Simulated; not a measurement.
**Vibrations at H_i in KAsF6 (R-3)**

Which modes are local to H_i in KAsF6 (R-3), and how do they shift with mass?

Calculated with an electronic-structure code; plane-wave PAW DFT, PBEsol; finite-displacement force constants among the atoms nearest to a defect, the others at rest.

## 1. The starting structure

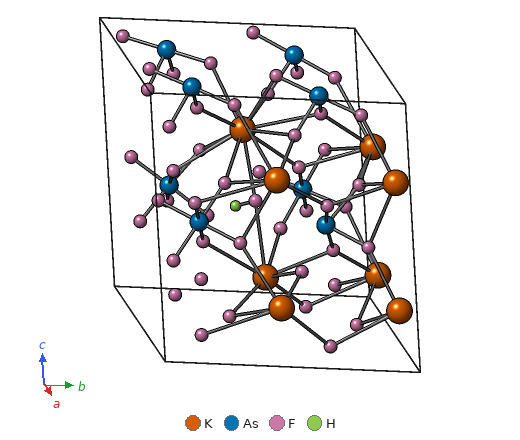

The starting structure, seen slightly off an axis (potassium orange, arsenic blue, fluorine pink, hydrogen green). Bonds to atoms that aren't drawn are left out.

The cell holds 65 atoms: 8 K, 8 As, 48 F and 1 H. Its edges and angles: a = 9.871 Å, b = 9.871 Å, c = 9.871 Å, α = 98.2°, β = 98.2°, γ = 98.2°. It derives from KAsF6 (space group R-3). Nearest the centre at fractional (0.318, 0.282, 0.562): F14 at 0.44 Å, H65 at 1.37 Å, K9 at 2.47 Å, F16 at 2.50 Å, F11 at 2.76 Å, As58 at 2.79 Å, F4 at 2.82 Å, F7 at 2.84 Å. The cell carries charge −1.

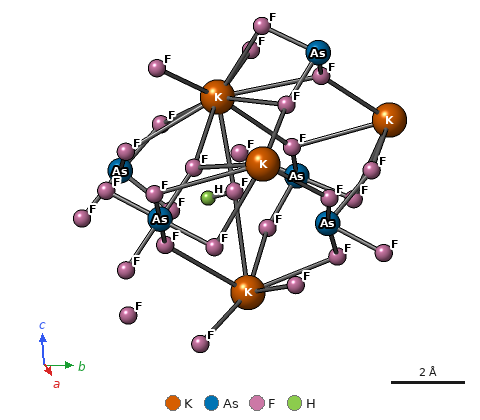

The atoms within 5 Å of the centre. Bonds to atoms that aren't drawn are left out.

The cell's shortest repeat is 9.9 Å.

## 2. Vibrational modes, charge −1

Displacing only the atoms next to the defect is far cheaper than the whole cell and serves for modes that stay there; each atom costs up to six self-consistent solves.

The 8 atoms nearest to the defect's starting centre are displaced in turn, the others stay at rest.

Input file phon.qm1/input.yaml:

```yaml
crystal:
  lattice:
    - [7.45954646, 4.30677116, 4.82164647]
    - [-7.45954646, 4.30677116, 4.82164647]
    - [0.0, -8.61354232, 4.82164647]
  atoms:
    - { symbol: K, position: [0.29023871718, 0.29169810405, 0.24792371272] }
    - { symbol: As, position: [0.00339575988, 0.00437615583, 0.00329138646] }
    - { symbol: F, position: [0.15152714973, 0.46835109833, 0.10639946675] }
    - { symbol: F, position: [0.07108146755, 0.11683458337, 0.40988622194] }
    - { symbol: F, position: [0.05924276802, 0.40270973101, 0.36901347405] }
    - { symbol: F, position: [0.39988104479, 0.35695833737, 0.03120688594] }
    - { symbol: F, position: [0.36189668066, 0.04044447001, 0.39178415791] }
    - { symbol: F, position: [0.46171934257, 0.11015777881, 0.14374958072] }
    - { symbol: K, position: [0.24093091724, 0.24241877851, 0.78220143022] }
    - { symbol: As, position: [-0.01521792486, -0.01183064626, 0.49283189863] }
    - { symbol: F, position: [0.14633256941, 0.47268235553, 0.62382844043] }
    - { symbol: F, position: [0.1213699144, 0.1533183292, 0.99155987047] }
    - { symbol: F, position: [0.03372472861, 0.38733219771, 0.86182633739] }
    - { symbol: F, position: [0.28068393683, 0.26982883032, 0.5289957187] }
    - { symbol: F, position: [0.36899212486, 0.04384501603, 0.89125320549] }
    - { symbol: F, position: [0.47120020168, 0.11844272919, 0.6427361141] }
    - { symbol: K, position: [0.26099652077, 0.73896090895, 0.26519385029] }
    - { symbol: As, position: [0.00528732441, 0.50416506666, 0.00317278808] }
    - { symbol: F, position: [0.12980271695, 0.9614670176, 0.12513944488] }
    - { symbol: F, position: [0.12050137262, 0.65240345635, 0.47717039494] }
    - { symbol: F, position: [0.00990963645, 0.86200946935, 0.36036678897] }
    - { symbol: F, position: [0.39200084277, 0.86168973558, 0.03464459491] }
    - { symbol: F, position: [0.35951446857, 0.55066825484, 0.37880844618] }
    - { symbol: F, position: [0.46564205541, 0.60744150521, 0.1329144811] }
    - { symbol: K, position: [0.27849959579, 0.7427422163, 0.74780680229] }
    - { symbol: As, position: [0.01057727489, 0.50740462547, 0.5062939971] }
    - { symbol: F, position: [0.14412302888, 0.97862809274, 0.59029024826] }
    - { symbol: F, position: [0.11182585509, 0.63960673622, 0.95441750479] }
    - { symbol: F, position: [0.06552248645, 0.90993557729, 0.86817012204] }
    - { symbol: F, position: [0.38928426911, 0.8690889238, 0.54497663391] }
    - { symbol: F, position: [0.35807355553, 0.53251771167, 0.88574998353] }
    - { symbol: F, position: [0.48082313287, 0.64435446183, 0.65919469196] }
    - { symbol: K, position: [0.74199522599, 0.26498213778, 0.25926665235] }
    - { symbol: As, position: [0.50591530678, 0.00374111008, 0.00508737816] }
    - { symbol: F, position: [0.64849558716, 0.46623067287, 0.09783589853] }
    - { symbol: F, position: [0.6129532346, 0.14037599521, 0.45984503493] }
    - { symbol: F, position: [0.5536580936, 0.38673977789, 0.34637858522] }
    - { symbol: F, position: [0.90040166804, 0.36755363923, 0.05215792019] }
    - { symbol: F, position: [0.8303278226, 0.00611033943, 0.39259893397] }
    - { symbol: F, position: [0.94211167652, 0.10192498773, 0.13590042135] }
    - { symbol: K, position: [0.74787851579, 0.27312636938, 0.73699226869] }
    - { symbol: As, position: [0.50215290663, 0.003657006, 0.50246295928] }
    - { symbol: F, position: [0.67693250234, 0.47844194559, 0.62930345825] }
    - { symbol: F, position: [0.61830225468, 0.14647177171, 0.97503258616] }
    - { symbol: F, position: [0.53943406719, 0.39135721813, 0.84992030071] }
    - { symbol: F, position: [0.90152067368, 0.36089061908, 0.53367818435] }
    - { symbol: F, position: [0.87910270741, 0.04913491168, 0.87979743499] }
    - { symbol: F, position: [0.96513067583, 0.12019676285, 0.62313660558] }
    - { symbol: K, position: [0.73115007622, 0.72958866337, 0.2639843197] }
    - { symbol: As, position: [0.50448565186, 0.50092132264, -0.00881231908] }
    - { symbol: F, position: [0.64103121086, 0.9630250065, 0.11861061103] }
    - { symbol: F, position: [0.61881317466, 0.64155328749, 0.464908681] }
    - { symbol: F, position: [0.53422449042, 0.88842766345, 0.36263851984] }
    - { symbol: F, position: [0.88712332354, 0.85666312424, 0.0144496263] }
    - { symbol: F, position: [0.87433658623, 0.54266559184, 0.3892159456] }
    - { symbol: F, position: [0.97725643337, 0.6192847166, 0.14453749411] }
    - { symbol: K, position: [0.742718693, 0.74017051023, 0.74423069784] }
    - { symbol: As, position: [0.50645078448, 0.50053679606, 0.51145866464] }
    - { symbol: F, position: [0.64291684413, 0.96528579584, 0.61048673281] }
    - { symbol: F, position: [0.60853682682, 0.64400881964, 0.95375275659] }
    - { symbol: F, position: [0.54884343783, 0.8986797241, 0.86539183302] }
    - { symbol: F, position: [0.89724665495, 0.86138993063, 0.56790257732] }
    - { symbol: F, position: [0.86046177079, 0.53892760976, 0.89889183976] }
    - { symbol: F, position: [0.96287699623, 0.61184526811, 0.64339051289] }
    - { symbol: H, position: [0.19751349981, 0.20572418717, 0.48408382749] }
  host:
    repeats: [2, 2, 2]
    atoms:
      - { symbol: K, position: [0.5, 0.5, 0.5] }
      - { symbol: As, position: [0.0, 0.0, 0.0] }
      # ... 6 more atoms of the perfect host
total_charge: -1
basis:
  ecutwfc: 420
  xc_grid: 2
hamiltonian:
  xc: pbesol
kpoints:
  mp_grid: { grid: [1, 1, 1] }
scf:
  occupations: { method: fermi_dirac, width: 0.01 }
  max_iter: 80
output: {}
checkpoint:
  read: "../qm1.relax_smeared.run"
  write: "../phon.qm1.run"
  compress: false
  write_wavefunctions: false
  write_every: 100000
phonons:
  supercell: [1, 1, 1]
  displaced_sites: [3, 6, 8, 10, 13, 15, 57, 64]
```

The run is started by

```sh
dft run input.yaml --threads 4 --pin off --max-ram 7536MiB --backend cpu --events-out ev --progress --plain --runs-dir out
```

Numbers of over 12 decimals in the logs are rounded to 6 here.

The program printed:

```text
[... repeated set-up lines and file paths are left out, and long positions are rounded to six places ...]
Engine: dft, aarch64-unknown-linux-gnu
Pseudopotentials: kind: paw
Pseudopotential: K, paw, valence charge 9, recommended cutoff 420 eV (normal), K.paw
Pseudopotential: As, paw, valence charge 15, recommended cutoff 420 eV (normal), As.paw
Pseudopotential: F, paw, valence charge 7, recommended cutoff 420 eV (normal), F.paw
Pseudopotential: H, paw, valence charge 1, recommended cutoff 420 eV (normal), H.paw
Functional definition: PBEsol
  exchange = pbesol_x
  correlation = pbesol_c
Crystal: 65 atoms, lattice volume = 929.417 Å³
Basis set: ecut = 420 eV, 18215 PW (Γ), exchange–correlation on 144×144×144 points (8 copies of the dense FFT grid, shifted against one another)
Bands: 330, of which v1, the nominal top of the filled ones, is band 265 counted from 1 (264 counted from 0)
Symmetry: 1 space group operations
k-points: 1
Non-local potential: K, projectors of the file, l = 0: 3, l = 1: 2, l = 2: 2
Non-local potential: As, projectors of the file, l = 0: 2, l = 1: 2, l = 2: 3, l = 3: 1
Non-local potential: F, projectors of the file, l = 0: 2, l = 1: 2, l = 2: 1
Non-local potential: H, projectors of the file, l = 0: 2, l = 1: 1
PAW form: soft (Blöchl's): semilocal exchange-correlation on the pseudo side does not see the compensation charge
PAW frozen core: K, regenerated for the run's functional, and the local potential with it (the file was generated under x = pbe(κ = 0.804, μ = 0.219515), c = pbe(β = 0.066725))
PAW frozen core: As, regenerated for the run's functional, and the local potential with it (the file was generated under x = pbe(κ = 0.804, μ = 0.219515), c = pbe(β = 0.066725))
PAW frozen core: F, regenerated for the run's functional, and the local potential with it (the file was generated under x = pbe(κ = 0.804, μ = 0.219515), c = pbe(β = 0.066725))
PAW one-centre angular grid: K, 110 points (default); XC on 64 Gauss nodes
PAW one-centre angular grid: As, 590 points (default); XC on 64 Gauss nodes
PAW one-centre angular grid: F, 110 points (default); XC on 64 Gauss nodes
PAW one-centre angular grid: H, 110 points (default); XC on 64 Gauss nodes
Initial density: read from a saved state, or passed on in memory by an earlier SCF of this step, an earlier step, the calling program or the single point that the run made first
Stability of the state it starts from, as read at its close in the unpolarized treatment: not read negative (Ritz values of 1 − χ₀K, real part plus size of imaginary part, from 1.0 to 1.2, by its mixing steps under no symmetry)
Initial wavefunctions: those read from a saved state, or passed on in memory by an earlier step or the calling program
Functional: x = pbesol(κ = 0.804, μ = 0.123457), c = pbesol(β = 0.046)
iter 1 solved again at ethr=1.17e-11 eV; its pass at ethr=3.10e-3 eV (dr2=6.18e-8 eV) is discarded
SCF iter   1: F=—  HF=-89087.489375 eV  |F-HF|=—  |Δ(HF+E_count)|=         —  Δρ=2.48e-6  dr2=6.18e-8  ethr=1.17e-11  ⟨swp⟩=1.0  Hψ=917  notcnv=0
preconditioner: auto → Resta (q_TF=auto, 2.484 Å⁻¹)  ε∞=2.9  [insulator: Δε(μ)=2.072 eV  Ē_g=18.607 eV  σ=0.010 eV  W_gap=1.00  n_scr=230 (ndim 8)  ℏωp=25.8 eV  f_vac=0.200  D(μ)=0.00/eV (n_scr^D=0)  ε∞_Penn≈2.9]
SCF iter   2: F=—  HF=-89087.489375 eV  |F-HF|=—  |Δ(HF+E_count)|=   2.95e-8  Δρ=1.30e-6  dr2=2.60e-8  ethr=1.17e-11  ⟨swp⟩=3.0  Hψ=546  notcnv=0
SCF iter   3: F=—  HF=-89087.489375 eV  |F-HF|=—  |Δ(HF+E_count)|=   2.59e-8  Δρ=1.27e-6  dr2=1.05e-8  ethr=4.91e-12  ⟨swp⟩=2.0  Hψ=543  notcnv=0
SCF iter   4: F=—  HF=-89087.489375 eV  |F-HF|=—  |Δ(HF+E_count)|=  9.31e-10  Δρ=1.58e-7  dr2=1.87e-10  ethr=1.98e-12  ⟨swp⟩=3.0  Hψ=529  notcnv=0
SCF iter   5: F=-89087.489375 eV  HF=-89087.489375 eV  |F-HF|=2.91e-11  |Δ(HF+E_count)|=  2.18e-10  Δρ=7.04e-8  dr2=3.07e-11  ethr=1.00e-12  ⟨swp⟩=4.0  Hψ=1032  notcnv=0
[...]
SCF 8 converged in 9 iterations: F = -89087.489324 eV  dr2 = 3.36e-12
[...]
SCF 9 converged in 5 iterations: F = -89087.489329 eV  dr2 = 3.07e-12
[...]
SCF 10 converged in 9 iterations: F = -89087.489356 eV  dr2 = 1.46e-12
[...]
SCF 11 converged in 5 iterations: F = -89087.489353 eV  dr2 = 2.42e-12
[...]
SCF 12 converged in 9 iterations: F = -89087.489338 eV  dr2 = 2.09e-12
[...]
SCF 13 converged in 5 iterations: F = -89087.489343 eV  dr2 = 2.72e-12
[...]
SCF 14 converged in 9 iterations: F = -89087.489365 eV  dr2 = 9.46e-13
[...]
SCF 45 converged in 5 iterations: F = -89087.489326 eV  dr2 = 2.55e-12
[...]
SCF 46 converged in 10 iterations: F = -89087.489313 eV  dr2 = 4.29e-12
[...]
SCF 47 converged in 5 iterations: F = -89087.489299 eV  dr2 = 1.74e-12
[...]
SCF 48 converged in 10 iterations: F = -89087.489310 eV  dr2 = 4.84e-12
[...]
SCF 49 converged in 5 iterations: F = -89087.489303 eV  dr2 = 1.59e-12
SCF converged after 5 iterations
Free energy (F): -89087.489375 eV
Harris-Foulkes:  -89087.489375 eV  (|F-HF|=2.91e-11)
Internal energy: -89087.489375 eV  (E = F + TS)
E sigma→0 (E₀):  -89087.489375 eV
Fermi energy:    4.754382 eV
--- Per-component energies (eV) ---
  E_band       = -5935.037734
  E_kinetic    = 12773.556013
  E_local      = -58467.874866  (includes V_loc(G=0)·N_el)
  E_nonlocal   = -1631.503097
  E_hartree    = 24925.907600
  E_xc         = -5462.298446
  E_vxc        = -6801.768147  (∫ρ·V_xc dr)
  E_paw        = -29803.911457  (= ΣΔE_a)
  E_vpaw       = -1659.358756  (= ΣTr[D̂ρ^β])
  E_aug_tail   = 0.096347  (compensation charges beyond the density's cutoff)
  E_ewald      = -31432.093227
  E_core_change = 10.631757  (= ΣΔE_core)
  E_smearing   = -0.000000  (= −TS)
  E_closure    = 0.000000  (closes the sum)
  E_deformation_potential = -11.032869  (in the stress; not in F)
  Σ components = -89087.489375   (vs F -89087.489375, Δ=0.00e0)
--- Forces (eV/Å), atoms counted from 1 ---
  atom   1  K     -0.00069385     0.00012738    -0.00103772
  atom   2  As     0.00269394    -0.00167875    -0.00207016
  [... 1 atom left out ...]
  atom   4  F     -0.00199887     0.00144969     0.00488435
  [... 2 atoms left out ...]
  atom   7  F      0.00347161    -0.00047043     0.00000527
  [... 1 atom left out ...]
  atom   9  K      0.00039005     0.00056415    -0.00033522
  [... 1 atom left out ...]
  atom  11  F     -0.00109547     0.00052267    -0.00103890
  [... 2 atoms left out ...]
  atom  14  F      0.00138524     0.00134775     0.00549880
  [... 1 atom left out ...]
  atom  16  F      0.00160721     0.00180730    -0.00021216
  [... 28 atoms left out ...]
  atom  45  F     -0.00018382     0.00067529     0.00017127
  [... 12 atoms left out ...]
  atom  58  As    -0.00159789     0.00279514     0.00138215
  [... 6 atoms left out ...]
  atom  65  H     -0.00124889    -0.00209953    -0.00522337
  max |Σ_I F_I| component: 2.31e-6 eV/Å
--- Band table (eV) ---
  k-point 0: bands = ["-35.0454", "-35.0291", "-34.8885", "-34.8878", [... 322 left out ...] "13.3925", "13.4264", "13.4641", "13.4722"]
--- Phonons: 48 displaced members + reference (amplitude 0.0025 Å, Σ member SCF iterations 343) ---
  symmetry images taken by strict's conditions (phonons.symmetry_images: auto; settled by no image being taken that strict refuses)
  force constants formed among 8 of 65 sites (F 3, F 6, K 8, F 10, F 13, F 15, As 57, H 64); the other 57 at rest. The modes move the named sites alone.
  the frequencies, the zero-point energy and the sums are of the block with the acoustic sum rule laid on its rows. Row sums over every site: 1.9e-4 eV/Å² at the most
  transpose residual: 4.8e-4 eV/Å²
  largest component of a force at the reference: 5.5e-3 eV/Å on a named site, 8.2e-3 eV/Å on a site at rest
  frequencies among the named sites at Γ of the cell (cm⁻¹): 79.78 88.14 113.98 138.04 173.06 186.46 208.40 228.23 240.40 242.28 253.57 258.66 270.10 270.95 301.94 306.39 389.31 527.14 558.61 577.15 583.48 614.95 962.71 3244.92
  unstable modes among the named sites: 0
  frequencies as built, with no sum rule (cm⁻¹): 79.78 88.14 113.97 138.04 173.05 186.45 208.40 228.23 240.40 242.28 253.57 258.66 270.10 270.94 301.94 306.39 389.31 527.14 558.61 577.15 583.48 614.96 962.72 3244.92
  zero-point energy: 0.670670 eV/cell   skipped modes (ω ≤ 0): 0
  not written: the harmonic force-constant file, the file of eigenvectors (these modes' are written with the force constants), the density of states and the dispersion, which are of every site
```

Run time: 4.9 min. Hardware: 4 threads of Arm Neoverse V2, shared host; peak memory 1.3 GiB; 19 min of CPU time.

Frequencies (cm⁻¹): 80, 88, 114, 138, 173, 186, 208, 228, 240, 242, 254, 259, 270, 271, 302, 306, 389, 527, 559, 577, 583, 615, 963, 3245.

The highest modes, neighbours within 0.3 cm⁻¹ together, with the atoms that hold the largest share of the mass-weighted motion:

```
mode (cm⁻¹)  modes     mostly on  share
       3245      1           H65   0.95
        963      1           H65   0.98
        615      1           H65   0.78
        583      1     3 F atoms   0.94
        577      1           F11   0.87
        559      1     3 F atoms   0.94
        527      1            F4   0.90
        389      1     2 F atoms   0.97
        306      1  As58 and 2 F   0.98
        302      1          As58   0.51
        271      1     3 F atoms   0.93
        270      1           F11   0.82
```

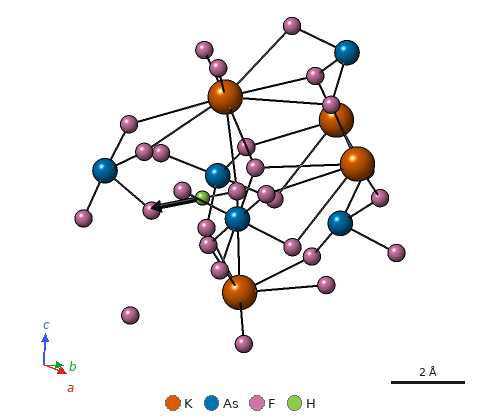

Displacements in the mode at 3245 cm⁻¹; arrows are exaggerated. Bonds to atoms that aren't drawn are left out.

The same force constants with one atom's mass changed (harmonic; one of equivalent atoms and modes; a selection: the three modes with most weight on each atom were tried, and rows pass where the shift fits the atom's share). 0.113 u is the muon, whose zero-point motion makes the harmonic value poor.

```
atom  mass (u)  new mass (u)  mode (cm⁻¹)  with the new mass (cm⁻¹)  old over new
 H65     1.008         0.113         3245                      9451         0.343
 H65     1.008         0.113          963                      2842         0.339
 H65     1.008         2.014         3245                      2355         1.378
 H65     1.008         2.014          963                       691         1.393
 H65     1.008         3.016         3245                      1972         1.646
 H65     1.008         3.016          963                       581         1.657
```

## 3. Outcome

| Quantity | Value |
| --- | --- |
| atoms displaced | 8 |
| highest modes | 3245, 963, 615, 583 cm⁻¹ |
| highest mode lies on | H65, share 0.95 |

What this shows: The highest mode among the displaced atoms lies at 3245 cm⁻¹, with a share of 0.95 on H65. More than 3 % above the host's highest zone-centre mode (708 cm⁻¹, from a linear-response run of the host's unit cell, which may be at another functional or a lower cutoff, so it is good to some per cent) lie 3245 cm⁻¹ (H65), 963 cm⁻¹ (H65). A mode above the host's spectrum can't spread into the crystal, and holding atoms can only lower the highest mode, so that one is local unless the host has higher modes off the zone centre. In the relaxed cell the nearest neighbours of H65 are F14 at 0.97 Å, F4 at 1.45 Å and F7 at 2.62 Å. Whether the electrons beyond those of H⁺ bind to the hydrogen or fill the cell's lowest conduction state wasn't tested here; in the second case these are the modes of H⁺ beside free electrons. Deuterium moves the 3245 cm⁻¹ mode to 2355 cm⁻¹, a ratio of 1.378 against √2 = 1.414 for a hydrogen on a fixed wall. These values are harmonic: anharmonicity lowers a free stretch of hydrogen by some per cent, and for hydrogen in a short hydrogen bond or a bridge it is much larger. Limits: harmonic modes at zero temperature, the far atoms held, one cell of 65 atoms sampled at the zone centre, and PBEsol's own bond lengths, which move frequencies by a few per cent.

[Logs are printed without paths, hosts, clocks, repeated set-up lines and the standing remarks that a program may print on its own settings, such as how far it seeks lower states.]

[Hosts, paths, dates, database ids (printed as entryN), source tags and the programs' standing remarks are cut or masked in the printed files.]

[For some hosts the program warned that the k-mesh of the response run may be too coarse for force constants and the static dielectric constant; such warnings are not shown here.]
